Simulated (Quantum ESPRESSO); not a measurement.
# O K edge of the forms of RbHO

How far does the O K near-edge structure depend on which form of RbHO is probed?

Each spectrum comes from a core-hole supercell calculation (Quantum ESPRESSO XSpectra, LDA, full core hole (charged cell), supercells with 5.8 to 5.9 Å between holes, Lorentzian half width 0.4 eV up to 4 eV, rising linearly to 1.75 eV at 25 eV (folded afterwards from narrower runs)). Logs are left out.

## Step 1: The absorbers

| crystal | absorber's surroundings | own zero (eV) | rising edge (eV) | first and strongest maxima up to 24 eV above its own zero, eV (height) |
| --- | --- | --- | --- | --- |
| RbHO (Cmc2_1) | 1 H at 0.98 Å, 3 Rb at 2.85 to 2.90 Å, 2 Rb at 3.04 Å and 2 Rb at 3.28 Å (8-fold, site symmetry m) | 525.8 | 527.1 | 2.7 eV (2.16), 5.3 eV (1.90), 15.7 eV (0.75) and 21.7 eV (0.80) |
| RbHO (P2_1/m) | 1 H at 0.97 Å, 1 Rb at 2.78 Å, 4 Rb at 2.91 to 3.02 Å and 1 Rb at 3.31 Å (7-fold, site symmetry m) | 525.6 | 526.0 | 1.3 eV (1.72), 3.1 eV (1.64), 5.8 eV (1.49) and 8.5 eV (1.10) |

Volume per atom: 15.56 Å³ (Cmc2_1) and 16.68 Å³ (P2_1/m).

The rising edge is the photon energy at which the scaled intensity first reaches 0.6 (total-energy differences plus the lowest empty eigenvalue of the charged cell, less 8.8 eV, the free-atom term for the hole's spin); it carries a common error. In the free atom LDA prices this hole about 4 eV below PBE, which is itself good to a few eV.

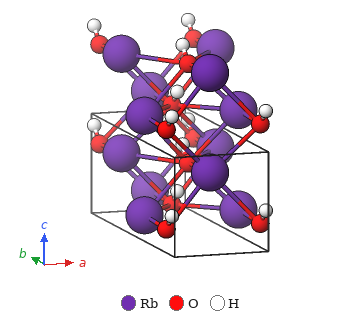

RbHO (Cmc2_1) (rubidium purple, oxygen red, hydrogen white). 1×1×2 conventional cells are drawn. Some periodic images of atoms are drawn too.

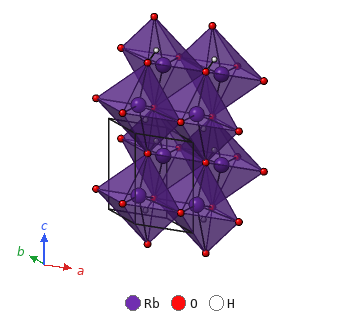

RbHO (P2_1/m) (rubidium purple, oxygen red, hydrogen white). 2×1×2 cells are drawn. Some periodic images of atoms are drawn too.

## Step 2: The spectra

Energy from 525.6 eV, the lowest zero; each curve has a mean of 1 over its first 20 eV:

```tsv
E (eV)	RbHO Cmc2_1	RbHO P2_1/m
-2.0	0.06	0.08
-0.5	0.11	0.19
1.0	0.35	1.43
2.5	1.66	1.48
4.0	1.82	1.38
5.5	1.90	1.40
7.0	1.37	1.14
8.5	1.07	1.10
10.0	0.74	0.81
11.5	0.65	0.79
13.0	0.68	0.80
14.5	0.68	0.86
16.0	0.75	0.93
17.5	0.71	0.79
19.0	0.72	0.70
20.5	0.78	0.69
22.0	0.80	0.70
23.5	0.77	0.69
25.0	0.73	0.66
26.5	0.72	0.63
28.0	0.70	0.60
29.5	0.66	0.57
31.0	0.61	0.54
```

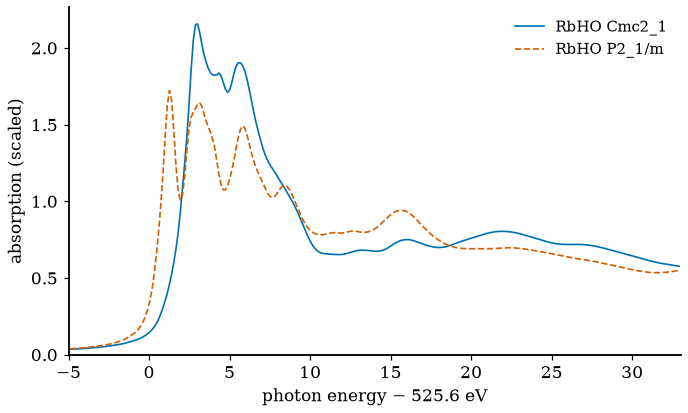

The O K edges.

## Step 3: Reading

After the best relative shift (up to 4 eV allowed) the shapes differ by 27 % r.m.s. (of the curve's own r.m.s. level). Between 0 and 20 eV on the axis shown, they part most near 1.2 eV, where RbHO (P2_1/m) is higher by 1.2. The rising edges span 1.1 eV, lowest for RbHO (P2_1/m). The computed edges of the forms differ. How much of a difference is left by the finite cells wasn't tested for these crystals. A K edge sees empty p states on the absorber.

 Lifetime broadening is put in by hand, and intensities beyond about 20 eV depend on it. All cells keep the holes under 6.5 Å apart, so shapes are probably not fully converged. The structures are entries of the Materials Project (computed), used as given.

Measured cost of this study's runs, whether or not they are used above (LDA, RbHO), on shared hosts:

| program | run | atoms | k-mesh | cutoff | core hole | hardware | runs | wall time |
| --- | --- | --- | --- | --- | --- | --- | --- | --- |
| Quantum ESPRESSO's pw.x | SCF | 6 | 7×7×5 | 50 Ry | – | 4 MPI ranks of Arm Neoverse V2 | 1 | 32 s |
| Quantum ESPRESSO's pw.x | SCF | 12 | 3×3×3 | 50 Ry | – | 4 MPI ranks of Arm Neoverse V2 | 1 | 42 s |
| Quantum ESPRESSO's ld1.x | pseudopotential | 12 | – | – | FCH | 1 thread of Arm Neoverse V2 | 2 | 0.62 to 0.69 s each |
| Quantum ESPRESSO's pw.x | SCF | 12 | 3×3×3 | 50 Ry | FCH | 4 MPI ranks of Arm Neoverse V2 | 1 | 27 s |
| Quantum ESPRESSO's xspectra.x | absorption spectrum | 12 | 4×4×4 | 50 Ry | FCH | 4 MPI ranks of Arm Neoverse V2 | 2 | 2.2 to 2.3 min each |
| Quantum ESPRESSO's pw.x | SCF | 12 | 3×3×3 | 50 Ry | XCH | 4 MPI ranks of Arm Neoverse V2 | 1 | 32 s |
| Quantum ESPRESSO's pw.x | SCF | 6 | 7×7×6 | 50 Ry | – | 4 MPI ranks of Arm Neoverse V2 | 1 | 44 s |
| Quantum ESPRESSO's pw.x | SCF | 12 | 4×3×3 | 50 Ry | – | 4 MPI ranks of Arm Neoverse V2 | 1 | 55 s |
| Quantum ESPRESSO's pw.x | SCF | 12 | 4×3×3 | 50 Ry | FCH | 4 MPI ranks of Arm Neoverse V2 | 1 | 44 s |

Each time is that of one step. Some steps read the files of earlier runs, which need not all be listed here.

[Logs are printed without paths, hosts, clocks, repeated set-up lines and the standing remarks that a program may print on its own settings, such as how far it seeks lower states.]

[Hosts, paths, dates, database ids (printed as entryN), source tags and the programs' standing remarks are cut or masked in the printed files.]

[This study's Quantum ESPRESSO runs used version 7.5.]
